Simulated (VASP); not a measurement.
# SnSe2: structure and properties in VASP, part 5 of 7

What structure and properties does r2SCAN + rVV10 give SnSe2, and how near are they to the measured ones? The start is a cell from a database of measured crystal structures.

VASP 6.6.1, plane waves and PAW; the level of theory is named at each step.

So far, least gap on mesh and path (eV): step 5 (bands along the symmetry lines (r2SCAN + rVV10)) 0.921. The relaxed cell has a = 3.829, c = 6.221 Å (conventional setting).

## Step 8: Optical spectrum (r2SCAN + rVV10)

Level of this step: r2SCAN with rVV10; plane waves and PAW (Sn_d, Se) (VASP).

LOPTICS sums transitions from filled to empty bands. NBANDS is raised for it.

INCAR reads:

```
SYSTEM = SnSe2
PREC = Accurate
ENCUT = 400
EDIFF = 1E-06
NELM = 100
ISMEAR = 0
SIGMA = 0.05
LREAL = .FALSE.
ALGO = Normal
METAGGA = R2SCAN
LUSE_VDW = .TRUE.
IVDW_NL = 2
BPARAM = 11.95
CPARAM = 0.0093
LASPH = .TRUE.
NBANDS = 37
LORBIT = 11
LWAVE = .FALSE.
LCHARG = .FALSE.
KPAR = 2
LOPTICS = .TRUE.
NEDOS = 1500
CSHIFT = 0.1
```

POSCAR reads:

```
SnSe2
1.0
    3.8293282261      0.0000000000      0.0000000000
   -1.9146641130      3.3162955232      0.0000000000
    0.0000000000      0.0000000000      6.2212929374
Sn Se
1 2
Direct
    0.0000000000      0.0000000000      0.0000000000
    0.3333333333      0.6666666667      0.2535250628
    0.6666666667      0.3333333333      0.7464749372
```

KPOINTS reads:

```
Automatic mesh
0
Gamma
10 10 6
0 0 0
```

The projector-augmented-wave data sets are Sn_d and Se (PBE family, release 64).

Command:

```sh
mpirun -np 2 vasp_std
```

Log:

```text
[... set-up lines as in an earlier step ...]
 entering main loop
       N       E                     dE             d eps       ncg     rms          rms(c)
Total rVV10 correction in eV:      0.6176621    29.3807389
Total rVV10 correction in eV:      0.6176621    29.3807389
DAV:   1     0.168520134075E+03    0.16852E+03   -0.89419E+03  6412   0.682E+02
DAV:   2    -0.286161536745E+02   -0.19714E+03   -0.18041E+03  5889   0.285E+02
DAV:   3    -0.573962969790E+02   -0.28780E+02   -0.28335E+02  6276   0.723E+01
DAV:   4    -0.584085466190E+02   -0.10122E+01   -0.10113E+01  6435   0.147E+01
DAV:   5    -0.584277349473E+02   -0.19188E-01   -0.19186E-01  7148   0.205E+00    0.580E+00
Total rVV10 correction in eV:      0.6277646    29.3807384
Total rVV10 correction in eV:      0.6277646    29.3807384
DAV:   6    -0.539610495846E+02    0.44667E+01   -0.10338E+00  6369   0.930E+00    0.392E+00
Total rVV10 correction in eV:      0.6400417    29.3807384
Total rVV10 correction in eV:      0.6400417    29.3807384
DAV:   7    -0.539680881691E+02   -0.70386E-02   -0.15590E-01  6422   0.139E+00    0.135E+00
Total rVV10 correction in eV:      0.6447207    29.3807384
Total rVV10 correction in eV:      0.6447207    29.3807384
DAV:   8    -0.539737480970E+02   -0.56599E-02   -0.11541E-02  6413   0.604E-01    0.292E-01
Total rVV10 correction in eV:      0.6463060    29.3807384
Total rVV10 correction in eV:      0.6463060    29.3807384
DAV:   9    -0.539744771435E+02   -0.72905E-03   -0.12747E-03  6441   0.160E-01    0.870E-02
Total rVV10 correction in eV:      0.6465595    29.3807384
Total rVV10 correction in eV:      0.6465595    29.3807384
DAV:  10    -0.539745176371E+02   -0.40494E-04   -0.12859E-04  6551   0.703E-02    0.358E-02
Total rVV10 correction in eV:      0.6467787    29.3807384
Total rVV10 correction in eV:      0.6467787    29.3807384
DAV:  11    -0.539745412399E+02   -0.23603E-04   -0.30539E-05  6237   0.237E-02    0.965E-03
Total rVV10 correction in eV:      0.6468878    29.3807384
Total rVV10 correction in eV:      0.6468878    29.3807384
DAV:  12    -0.539745433281E+02   -0.20882E-05   -0.37280E-06  6321   0.944E-03    0.305E-03
Total rVV10 correction in eV:      0.6469209    29.3807384
Total rVV10 correction in eV:      0.6469209    29.3807384
DAV:  13    -0.539745434745E+02   -0.14642E-06   -0.61961E-07  3954   0.301E-03
Total rVV10 correction in eV:      0.6469238    29.3807384
Total rVV10 correction in eV:      0.6469238    29.3807384
Total rVV10 correction in eV:      0.6469252    29.3807384
Total rVV10 correction in eV:      0.6469252    29.3807384
   1 F= -.53974543E+02 E0= -.53974543E+02  d E =-.555895E-13
 optical routines
 imaginary and real dielectric function
 direction            1
 direction            2
 direction            3
```

Wall time 2.5 min (2 MPI ranks of Intel Xeon 6975P-C (Granite Rapids), shared host); peak memory 0.75 GiB.

From OUTCAR (step 8):

```text
   k-points           NKPTS =     72   k-points in BZ     NKDIM =     72   number of bands    NBANDS=     37

   NELECT =      26.0000    total number of electrons

 E-fermi :   3.8638

 k-point     2 :       0.1000    0.0000    0.0000
  band No.  band energies     occupation
    ...
      9       1.9880      2.00000
     10       2.6185      2.00000
     11       2.7998      2.00000
     12       3.5060      2.00000
     13       3.5838      2.00000
     14       5.7464      0.00000
     15       7.6824      0.00000
     16       8.4186      0.00000
     17       8.8542      0.00000
     18      12.1441      0.00000
    ...

  Total        0.0017025      0.0017025      0.0145120      0.0000000     -0.0000000      0.0000000
  in kB        0.0345260      0.0345260      0.2942937      0.0000000     -0.0000000      0.0000000
  external PRESSURE =       0.1211152 kB  Pullay stress =       0.0000000 kB

 POSITION                                       TOTAL-FORCE (eV/Angst)
 -----------------------------------------------------------------------------------
      0.00000      0.00000      0.00000         0.000000      0.000000      0.000000
     -0.00000      2.21086      1.57725         0.000000     -0.000000      0.000783
      1.91466      1.10543      4.64404        -0.000000      0.000000     -0.000783
 -----------------------------------------------------------------------------------
    total drift:                               -0.000000     -0.000000      0.000000

  FREE ENERGIE OF THE ION-ELECTRON SYSTEM (eV)
  ---------------------------------------------------
  free  energy   TOTEN  =       -53.9745434745 eV

  energy  without entropy=      -53.9745434745  energy(sigma->0) =      -53.97454347

 plasma frequency squared (from intraband transitions) (eV^2)
  --------------------------------------------------------------------------------------
       0.000       0.000       0.000
       0.000       0.000       0.000
       0.000       0.000       0.000

[... 14 parts as in an earlier step ...]

[... 2 further parts left out ...]
```

These are independent-particle spectra without excitons or local fields, and fine structure depends on the mesh and on CSHIFT.

Numbers from this step:

```
bands                : 37
irreducible k-points : 72
Fermi energy         : 3.864 eV
pressure             : 0.01211 GPa
```

The imaginary dielectric function has structure finer than the step of the table below, so its rows give means over 2 eV, whole bins alone (the curve runs from 0 to 25.0 eV). Peaks (eV: height): xx 3.6: 13.7, 4.3: 13.7, 5.6: 14.8, 8.8: 5.49; zz 2.0: 8.50, 5.6: 16.5, 6.1: 15.0, 9.0: 5.11.

Table of imaginary dielectric function by photon energy; means over each step:

```
photon energy (eV)     xx     zz
                 2   3.62   5.05
                 4   11.9   5.65
                 6   9.77   12.6
                 8   3.76   3.90
                10   2.60   3.12
                12   1.38   1.37
                14  0.909  0.758
                16  0.472  0.438
                18  0.312  0.329
                20  0.213  0.213
                22  0.155  0.156
```

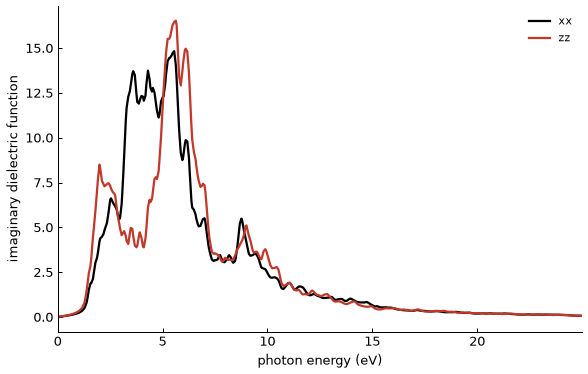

Imaginary dielectric function, plotted against photon energy.

The real dielectric function by photon energy:

```
photon energy (eV)       xx       zz
                 0     10.4     10.0
                 1     11.4     11.2
                 2     13.4     11.0
                 3     13.7     6.13
                 4     7.30     8.03
                 5     3.81     11.9
                 6    -2.74    0.479
                 7    -3.26    -4.65
                 8    -1.05    -1.51
                 9    -2.30    -1.29
                10    -2.08    -2.32
                11    -1.26    -1.72
                12    -1.18    -1.08
                13   -0.787    -1.19
                14   -0.667   -0.663
                15   -0.635   -0.582
                16   -0.397   -0.281
                17   -0.119  -0.0914
                18  -0.0151   0.0202
                19   0.0822   0.0460
                20    0.185    0.188
                21    0.270    0.266
                22    0.325    0.322
                23    0.402    0.397
                24    0.444    0.453
```

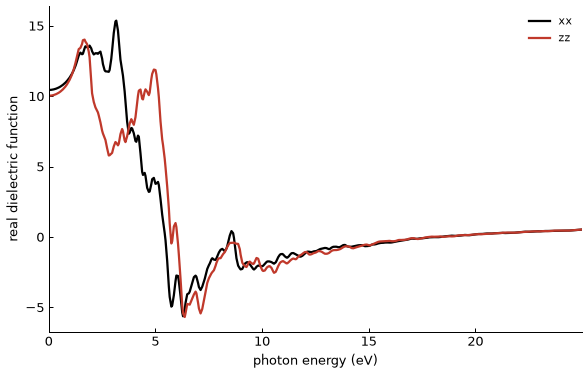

Real dielectric function, plotted against photon energy.

The mean of ε2 over directions passes 5 % of its top at 1.37 eV, against a least direct gap of 1.48 eV on this mesh; what lies under the gap is the tail of the broadening by CSHIFT. The indirect gap (0.92 eV in the band run) doesn't show, since phonons are left out.

## Step 9: Bands along the symmetry lines (r2SCAN + rVV10 + SOC)

This step: r2SCAN with rVV10, spin-orbit coupling; plane waves and PAW (Sn_d, Se) (VASP 6.6.1).

Levels along the symmetry lines show where the bands peak and cross; KPOINTS_OPT computes them in the converged potential. Spin-orbit coupling needs spinors and the noncollinear program, where each band holds one electron.

INCAR: that of step 8 with these lines changed.

```diff
@@ -15,3 +15,7 @@
 LASPH = .TRUE.
-NBANDS = 37
+LNONCOLLINEAR = .TRUE.
+MAGMOM = 0 0 0 0 0 0 0 0 0
+NBANDS = 38
+GGA_COMPAT = .FALSE.
+LSORBIT = .TRUE.
 LORBIT = 11
@@ -20,4 +24 @@
 KPAR = 2
-LOPTICS = .TRUE.
-NEDOS = 1500
-CSHIFT = 0.1
```

POSCAR is that of step 8.

KPOINTS reads:

```
Automatic mesh
0
Gamma
6 6 3
0 0 0
```

KPOINTS_OPT reads:

```
Line mode
16
Line-mode
Reciprocal
  0.00000000   0.00000000   0.00000000 GAMMA
  0.50000000   0.00000000   0.00000000 M

  0.50000000   0.00000000   0.00000000 M
  0.33333333   0.33333333   0.00000000 K

  0.33333333   0.33333333   0.00000000 K
  0.00000000   0.00000000   0.00000000 GAMMA

  0.00000000   0.00000000   0.00000000 GAMMA
  0.00000000   0.00000000   0.50000000 A

  0.00000000   0.00000000   0.50000000 A
  0.50000000   0.00000000   0.50000000 L

  0.50000000   0.00000000   0.50000000 L
  0.33333333   0.33333333   0.50000000 H

  0.33333333   0.33333333   0.50000000 H
  0.00000000   0.00000000   0.50000000 A

  0.50000000   0.00000000   0.50000000 L
  0.50000000   0.00000000   0.00000000 M

  0.33333333   0.33333333   0.00000000 K
  0.33333333   0.33333333   0.50000000 H
```

Command:

```sh
mpirun -np 2 vasp_ncl
```

Log:

```text
[... set-up lines as in an earlier step ...]
 entering main loop
       N       E                     dE             d eps       ncg     rms          rms(c)
Total rVV10 correction in eV:      0.6176618    29.3807389
Total rVV10 correction in eV:      0.6176618    29.3807389
DAV:   1     0.185791717194E+03    0.18579E+03   -0.10209E+04  1348   0.137E+03
DAV:   2    -0.234344150797E+02   -0.20923E+03   -0.19916E+03  1346   0.401E+02
DAV:   3    -0.568463723526E+02   -0.33412E+02   -0.32509E+02  1564   0.146E+02
DAV:   4    -0.584559927088E+02   -0.16096E+01   -0.15998E+01  1534   0.356E+01
DAV:   5    -0.584977928473E+02   -0.41800E-01   -0.41789E-01  1862   0.585E+00    0.586E+00
Total rVV10 correction in eV:      0.6279564    29.3807384
Total rVV10 correction in eV:      0.6279564    29.3807384
DAV:   6    -0.540304133324E+02    0.44674E+01   -0.13851E+00  1684   0.183E+01    0.410E+00
Total rVV10 correction in eV:      0.6399921    29.3807384
Total rVV10 correction in eV:      0.6399921    29.3807384
DAV:   7    -0.540369119348E+02   -0.64986E-02   -0.18974E-01  1484   0.261E+00    0.156E+00
Total rVV10 correction in eV:      0.6447040    29.3807384
Total rVV10 correction in eV:      0.6447040    29.3807384
DAV:   8    -0.540426589159E+02   -0.57470E-02   -0.99254E-03  1452   0.103E+00    0.686E-01
Total rVV10 correction in eV:      0.6459672    29.3807384
Total rVV10 correction in eV:      0.6459672    29.3807384
DAV:   9    -0.540436619813E+02   -0.10031E-02   -0.16176E-03  1734   0.304E-01    0.173E-01
Total rVV10 correction in eV:      0.6471450    29.3807384
Total rVV10 correction in eV:      0.6471450    29.3807384
DAV:  10    -0.540440434695E+02   -0.38149E-03   -0.35398E-04  1498   0.194E-01    0.672E-02
Total rVV10 correction in eV:      0.6472823    29.3807384
Total rVV10 correction in eV:      0.6472823    29.3807384
DAV:  11    -0.540440658793E+02   -0.22410E-04   -0.10153E-04  1536   0.892E-02    0.265E-02
Total rVV10 correction in eV:      0.6474556    29.3807384
Total rVV10 correction in eV:      0.6474556    29.3807384
DAV:  12    -0.540440764691E+02   -0.10590E-04   -0.11492E-05  1382   0.301E-02    0.763E-03
Total rVV10 correction in eV:      0.6475294    29.3807384
Total rVV10 correction in eV:      0.6475294    29.3807384
DAV:  13    -0.540440774035E+02   -0.93444E-06   -0.21851E-06  1380   0.114E-02
Total rVV10 correction in eV:      0.6475522    29.3807384
Total rVV10 correction in eV:      0.6475522    29.3807384
Total rVV10 correction in eV:      0.6475435    29.3807384
Total rVV10 correction in eV:      0.6475435    29.3807384
   1 F= -.54044077E+02 E0= -.54044077E+02  d E =-.865473E-17  mag=    -0.0000     0.0000     0.0000
 Start KPOINTS_OPT (optional k-point list driver)
k-point batch [1-17\144]
       N       E                     dE             ncg
DAV:   1     0.774600062768E+03   -0.49897E+04     1372
DAV:   2    -0.284624644320E+04   -0.36208E+04     1332
DAV:   3    -0.343256037545E+04   -0.58631E+03     1580
DAV:   4    -0.346083821810E+04   -0.28278E+02     1486
DAV:   5    -0.346159817174E+04   -0.75995E+00     1854
DAV:   6    -0.346161314606E+04   -0.14974E-01     1650
DAV:   7    -0.346161376086E+04   -0.61480E-03     1918
DAV:   8    -0.346161377193E+04   -0.11064E-04     1538
DAV:   9    -0.346161377208E+04   -0.15505E-06     1014
[...]
k-point batch [137-144\144]
       N       E                     dE             ncg
DAV:   1     0.716768033396E+04   -0.62217E+04      640
DAV:   2     0.550112848675E+04   -0.16666E+04      630
DAV:   3     0.524177684123E+04   -0.25935E+03      704
DAV:   4     0.523000473733E+04   -0.11772E+02      736
DAV:   5     0.522969666676E+04   -0.30807E+00      884
DAV:   6     0.522969199950E+04   -0.46673E-02      748
DAV:   7     0.522969181257E+04   -0.18692E-03      904
DAV:   8     0.522969181000E+04   -0.25782E-05      686
DAV:   9     0.522969180991E+04   -0.86146E-07      474
```

It took 11 min on 2 MPI ranks; peak memory 1.1 GiB.

OUTCAR, selected parts (step 9):

```text
   k-points           NKPTS =     17   k-points in BZ     NKDIM =     17   number of bands    NBANDS=     38

   NELECT =      26.0000    total number of electrons

 E-fermi :   3.9560

 k-point     1 :       0.0000    0.0000    0.0000
  band No.  band energies     occupation
    ...
     22       3.2014      1.00000
     23       3.4418      1.00000
     24       3.4418      1.00000
     25       3.5997      1.00000
     26       3.5997      1.00000
     27       5.0177      0.00000
     28       5.0177      0.00000
     29       7.1192      0.00000
     30       7.1192      0.00000
     31       8.4732      0.00000
    ...

  Total        0.0527033      0.0527033      0.0424590      0.0000000      0.0000000      0.0000000
  in kB        1.0687893      1.0687893      0.8610408      0.0000000      0.0000000      0.0000000
  external PRESSURE =       0.9995398 kB  Pullay stress =       0.0000000 kB

 POSITION                                       TOTAL-FORCE (eV/Angst)
 -----------------------------------------------------------------------------------
      0.00000      0.00000      0.00000         0.000000      0.000000      0.000000
     -0.00000      2.21086      1.57725        -0.000000      0.000000     -0.021525
      1.91466      1.10543      4.64404         0.000000     -0.000000      0.021525
 -----------------------------------------------------------------------------------
    total drift:                               -0.000000     -0.000000      0.000000

  FREE ENERGIE OF THE ION-ELECTRON SYSTEM (eV)
  ---------------------------------------------------
  free  energy   TOTEN  =       -54.0440774035 eV

  energy  without entropy=      -54.0440774035  energy(sigma->0) =      -54.04407740

 Spin-Orbit-Coupling matrix elements
 Ion:    1  E_soc:     -0.0844195
 Ion:    2  E_soc:     -0.0426849
 Ion:    3  E_soc:     -0.0426849

 magnetization (x)
# of ion       s       p       d       tot
------------------------------------------
    1        0.000   0.000   0.000   0.000
    2       -0.000  -0.000   0.000  -0.000
    3       -0.000  -0.000   0.000  -0.000
--------------------------------------------------
tot         -0.000  -0.000   0.000  -0.000

 magnetization (y)
# of ion       s       p       d       tot
------------------------------------------
    1        0.000  -0.000  -0.000  -0.000
    2        0.000   0.000   0.000   0.000
    3        0.000   0.000   0.000   0.000
--------------------------------------------------
tot          0.000   0.000  -0.000   0.000

 magnetization (z)
# of ion       s       p       d       tot
------------------------------------------
    1        0.000   0.000   0.000   0.000
    2        0.000   0.000   0.000   0.000
    3        0.000   0.000   0.000   0.000
--------------------------------------------------
tot          0.000   0.000   0.000   0.000

[... 6 parts as in an earlier step ...]

[... 10 further parts left out ...]
```

This step gave:

* bands: 38
* irreducible k-points: 17
* free energy (TOTEN): -54.0441 eV
* Fermi energy: 3.956 eV
* pressure: 0.09995 GPa
* least gap on mesh and path: 0.8890 eV
* least direct gap on mesh and path: 1.418 eV
* valence top at k: 0.1333, 0, 0

On-site spin-orbit energy by atom:

```
atom  on-site spin-orbit energy (eV)
 Sn1                         -0.0844
 Se2                         -0.0427
 Se3                         -0.0427
```

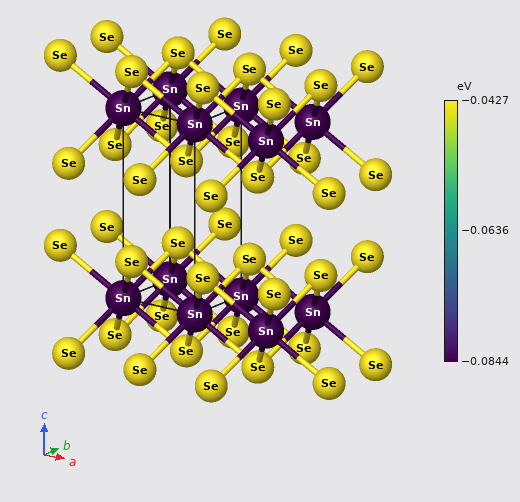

Atoms coloured by on-site spin-orbit energy. 2×1×1 cells are drawn. Some periodic images of atoms are drawn too.

Electronic bands along the path, in eV, zero at the valence-band top; v1 is the highest filled band, c1 the lowest empty one:

```
    point     v4     v3     v2     v1    c1    c2    c3    c4
        Γ  -0.23  -0.23  -0.08  -0.08  1.34  1.34  3.44  3.44
        M  -1.32  -1.32  -0.32  -0.32  1.35  1.35  4.15  4.15
        K  -1.64  -1.64  -1.59  -1.59  1.43  1.43  6.70  6.70
        Γ  -0.23  -0.23  -0.08  -0.08  1.34  1.34  3.44  3.44
        A  -0.34  -0.34  -0.07  -0.07  2.75  2.75  3.37  3.37
        L  -0.96  -0.96  -0.67  -0.67  0.95  0.95  4.53  4.53
        H  -0.50  -0.50  -0.41  -0.41  2.57  2.57  4.85  4.85
        A  -0.34  -0.34  -0.07  -0.07  2.75  2.75  3.37  3.37
jump to L  -0.96  -0.96  -0.67  -0.67  0.95  0.95  4.53  4.53
        M  -1.32  -1.32  -0.32  -0.32  1.35  1.35  4.15  4.15
jump to K  -1.64  -1.64  -1.59  -1.59  1.43  1.43  6.70  6.70
        H  -0.50  -0.50  -0.41  -0.41  2.57  2.57  4.85  4.85
```

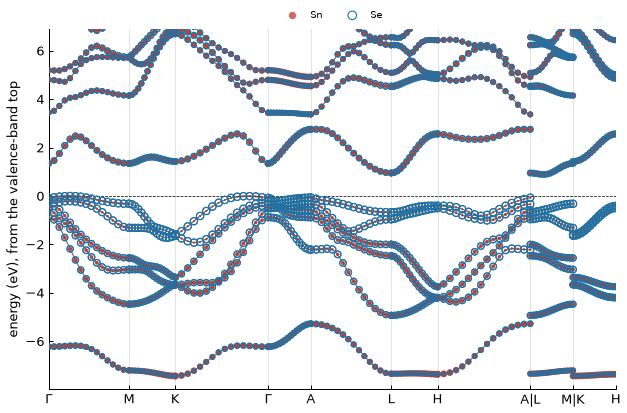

Electronic bands along the path; dots are coloured as in the legend, and their area grows with the weight.

The gap moves by -0.03 eV against r2SCAN with rVV10, which ran on another mesh.

(Part 5 of 7 ends here.)

[Lines on the potential files, build, host, timing and source positions are cut from VASP's logs without a mark.]

[Logs are printed without paths, hosts, clocks, repeated set-up lines and the standing remarks that a program may print on its own settings, such as how far it seeks lower states.]

[Hosts, paths, dates, database ids (printed as entryN), source tags and the programs' standing remarks are cut or masked in the printed files.]

[A measured line is paired with the nearest computed mode of its activity, which favours agreement.]

[In band tables of VASP the shares of atoms and orbitals are scaled to a sum of 1 inside the atoms' spheres.]
